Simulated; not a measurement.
# Single-point calculation, with input and output: H (charge −0.1)

H (P4/mmm, 1 atom in the cell, total charge −0.1), computed with DFT PBE, scalar-relativistic, plane waves, PAW, no spin polarisation.

The structure derives from a Materials Project entry. It belongs to a series of runs on one base structure; here: as before, with the keys of group bands set back to the reference's. Figures and captions count atoms from 1; the log counts them from 0 in places.

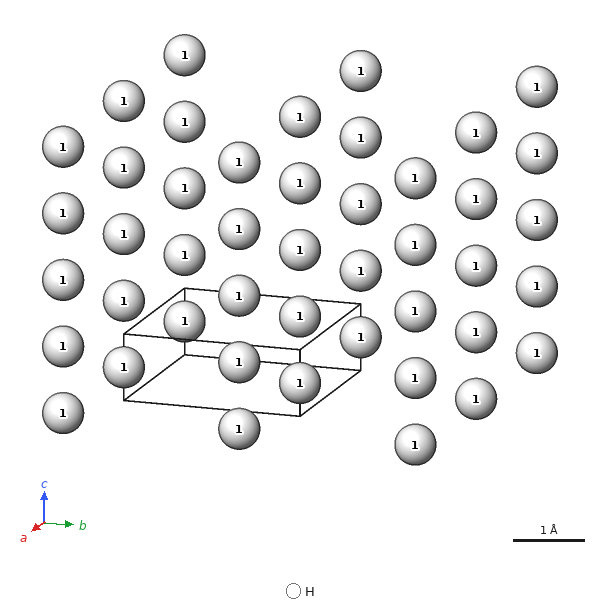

*The structure (ball-and-stick view of the cell of the calculation, repeated 2 × 2 × 5, seen slightly off an axis; atoms are numbered from 1 in the order of the input).*

## Input file
```yaml
crystal:
  lattice:
    - [2.6496387389, 0.0, 0.0]
    - [0.0, 2.6496387389, 0.0]
    - [0.0, 0.0, 0.98049292]
  atoms:
    - { symbol: H, position: [0.0, 0.0, 0.5] }
total_charge: -0.1
basis: {}
kpoints:
  mp_grid: { grid: [7, 6, 23] }
hamiltonian:
  xc: pbe
scf:
  occupations: { method: gaussian, width: 0.1 }
  convergence: { dr2_threshold: "1e-5 eV" }
  max_iter: 85
output:
  forces: true
  stress: true
  eigenvalues: true
```

Run on 1 thread of an x86-64 CPU, shared host.

Run as:
```bash
dft run input.yaml --threads 1 --pin off --max-ram 1331MiB --backend cpu --events-out ev --progress --plain --runs-dir out
```

## What the program printed
```
Warning: crystal.symmetry: narrowed to the stabiliser of the k-point mesh — unitary ops 16 → 8; excluded 8 operations that carry a point of the 7×6×23 mesh (shift [0, 0, 0]) off the mesh (the run samples exactly the mesh kpoints.mp_grid names, as under crystal.symmetry.detect: false, and its converged state has the mesh's symmetry, not the crystal's; ε∞, the Born charges and the force constants of a linear response (`dielectric:` by the response, `phonons.method: dfpt`) are averaged over those of the crystal's operations that the state keeps within a tolerance, where `mesh_tensors`, `unaveraged_element` or `gamma_mean_max_change_ev_ang2` stands beside them; a row that `dielectric.field_direction` solves alone is averaged likewise, with nothing beside; a Γ-centred mesh of equal divisions is mapped onto itself by every operation and keeps the whole group, as does a half-shifted one under kpoints.further_shifts: images)
Warning: scf.convergence.dr2_threshold = 1e-5 eV is looser than this run's default, which is 1e-7 eV or tighter. The error in the forces grows as the threshold's square root, so leave the key out unless less accurate forces are enough
Warning: output.stress: scf.convergence.dr2_threshold = 1e-5 eV is looser than the 1e-10 eV advised for a printed stress (1e-10 eV for each atom of the cell: 1). What an SCF threshold leaves in a stress goes as its square root, and in the free energy as the threshold itself, and one threshold admits the most on a small cell: of the crystals measured, under no hybrid functional and no lock of the moments, on runs that ended without the residual-converged pass, on stresses that held no estimate of that error, the worst erred by over 100 MPa in a component at 1e-7 eV an atom and by under 5 at 1e-10. Set scf.convergence.dr2_threshold to 1e-10 eV or tighter. The threshold is an SCF's pass mark: one that does not reach it within its budget of iterations ends unconverged, or closes short of it on a stop that the run arms, and scf.convergence.dr2_threshold's page says what that costs each kind of run
Engine: dft, x86_64-unknown-linux-gnu
Pseudopotentials: kind: paw
Pseudopotential: H, paw, valence charge 1, recommended cutoff 420 eV (normal), H.paw
Functional definition: PBE
  parameter kappa = 0.804
  parameter beta = 0.06672455060314922
  exchange = pbe_x(kappa = kappa, mu = beta*pi^2/3)
  correlation = pbe_c(beta = beta)
Crystal: 1 atoms, lattice volume = 6.884 Å³
Basis set: ecut = 420 eV, 135 PW (Γ), exchange–correlation on 36×36×16 points (8 copies of the dense FFT grid, shifted against one another)
Bands: 5, of which v1, the nominal top of the filled ones, is band 1 counted from 1 (0 counted from 0)
Symmetry: 8 space group operations
k-points: 192 of 966
Non-local potential: H, projectors of the file, l = 0: 2, l = 1: 1
PAW form: soft (Blöchl's): semilocal exchange-correlation on the pseudo side does not see the compensation charge
PAW one-centre angular grid: H, 110 points (default); XC on 64 Gauss nodes
Initial density: superposition of atomic densities (neutral atoms scaled as one to the charged cell's electrons: chi_scale 0, normalization atom), corrected by the library's trained network
Initial wavefunctions: pseudopotential atomic-orbital guess
Functional: x = pbe(κ = 0.804, μ = 0.2195149727645171), c = pbe(β = 0.06672455060314922)
SCF iter   1: F=—  HF=-15.497412 eV  |F-HF|=—  |Δ(HF+E_count)|=         —  Δρ=4.08e-3  dr2=4.57e-4  ethr=1.77e-3  ⟨swp⟩=4.9  Hψ=9055  notcnv=0
preconditioner: auto → none  [insulator: Δε(μ)=0.400 eV  Ē_g=30.936 eV  σ=0.100 eV  W_gap=0.72  n_scr=0 (ndim 8)  ℏωp=14.8 eV  f_vac=0.000  D(μ)=0.05/eV (n_scr^D=0)  ε∞_Penn≈1.2]
SCF iter   2: F=—  HF=-15.499218 eV  |F-HF|=—  |Δ(HF+E_count)|=   1.81e-3  Δρ=2.09e-3  dr2=1.30e-4  ethr=4.15e-5  ⟨swp⟩=1.8  Hψ=2712  notcnv=0
SCF iter   3: F=—  HF=-15.499958 eV  |F-HF|=—  |Δ(HF+E_count)|=   7.40e-4  Δρ=1.11e-4  dr2=4.87e-7  ethr=1.18e-5  ⟨swp⟩=2.2  Hψ=2329  notcnv=0
iter 4 did not close the SCF: its close was put off for the readings that it lacked (scf_convergence_deferred on its scf_iter line)
SCF iter   4: F=-15.499959 eV  HF=-15.499959 eV  |F-HF|=1.59e-7  |Δ(HF+E_count)|=   8.07e-7  Δρ=3.11e-5  dr2=4.07e-8  ethr=4.43e-8  ⟨swp⟩=1.3  Hψ=1687  notcnv=0
iter 5 did not close the SCF: its close was put off for the readings that it lacked (scf_convergence_deferred on its scf_iter line)
SCF iter   5: F=-15.499959 eV  HF=-15.499959 eV  |F-HF|=8.07e-10  |Δ(HF+E_count)|=   1.77e-7  Δρ=6.19e-6  dr2=2.00e-9  ethr=3.70e-9  ⟨swp⟩=1.4  Hψ=1701  notcnv=0
SCF iter   6: F=-15.499959 eV  HF=-15.499959 eV  |F-HF|=1.62e-12  |Δ(HF+E_count)|=  6.74e-10  Δρ=4.48e-7  dr2=8.58e-12  ethr=1.82e-10  ⟨swp⟩=1.1  Hψ=3145  notcnv=0
SCF 1 converged in 6 iterations: F = -15.499959 eV  dr2 = 8.58e-12
  greatest PAW one-centre occupation: 0.355 electrons in one spin orbital (limit 2), on the H atom at site 0 (counted from 0), in its partial waves of l = 0
```

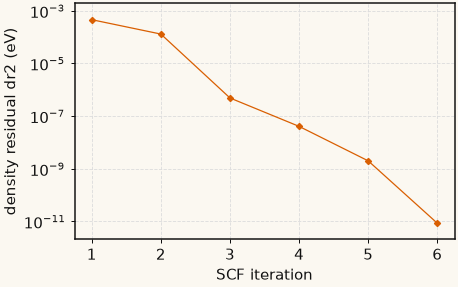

*Convergence of the self-consistent field: density residual dr2 against the SCF iteration.*

The residual falls at every step.

```
SCF converged after 6 iterations
Free energy (F): -15.499959 eV
Harris-Foulkes:  -15.499959 eV  (|F-HF|=1.62e-12)
Internal energy: -15.499697 eV  (E = F + TS)
E sigma→0 (E₀):  -15.499828 eV
Entropy (-TS):   -0.000262 eV (-0.262 meV/atom)
Fermi energy:    0.750777 eV
--- Per-component energies (eV) ---
  E_band       = -7.340324
  E_kinetic    = 14.986432
  E_local      = -20.179645  (includes V_loc(G=0)·N_el)
  E_nonlocal   = 1.623605
  E_hartree    = 4.812989
  E_xc         = -9.861559
  E_vxc        = -12.735945  (∫ρ·V_xc dr)
  E_paw        = -0.530768  (= ΣΔE_a)
  E_vpaw       = -0.659406  (= ΣTr[D̂ρ^β])
  E_aug_tail   = -0.001333  (compensation charges beyond the density's cutoff)
  E_ewald      = -6.349418
  E_smearing   = -0.000262  (= −TS)
  E_closure    = 0.000000  (closes the sum)
  E_deformation_potential = -0.449586  (in the stress; not in F)
  Σ components = -15.499959   (vs F -15.499959, Δ=0.00e0)
--- Forces (eV/Å), atoms counted from 1 ---
  atom   1  H     -0.00000000     0.00000000     0.00000000
  max |Σ_I F_I| component: 9.63e-35 eV/Å
--- Stress (GPa, compression-positive) ---
       -3.752275       0.000000       0.000000
        0.000000      -3.647931       0.000000
        0.000000       0.000000      23.806740
  P = ⅓ Tr σ = 5.4688 GPa (54.688 kbar)
--- Band table (eV; the first three rows and the last of 192) ---
  k-point 0: bands = ["-11.9621", "8.4302", "14.3578", "14.3580", "17.1659"]
  k-point 1: bands = ["-11.6686", "8.7236", "14.6533", "14.6534", "17.4616"]
  k-point 2: bands = ["-10.7888", "9.6029", "15.5393", "15.5394", "18.3489"]
  k-point 191: bands = ["23.8973", "35.7829", "40.3582", "41.1736", "44.7934"]
```

## Summary

| quantity | value |
| --- | --- |
| outcome | converged |
| space group (tolerance 0.01 Å) | P4/mmm (123) |
| electrons treated | 1.100 |
| free energy | −15.5000 eV |
| Fermi energy | 0.751 eV |
| gap on the k-point mesh | none (metallic) |
| pressure | 5.47 GPa |
| largest force (length of the vector) | under 0.001 eV/Å |
| wall time | 2 s |
| peak memory | 0.26 GiB |

Warnings of the run: the SCF threshold is loose for the printed forces; the SCF threshold is looser than advised for the printed stress; the k-point mesh lowers the symmetry that the run can use.
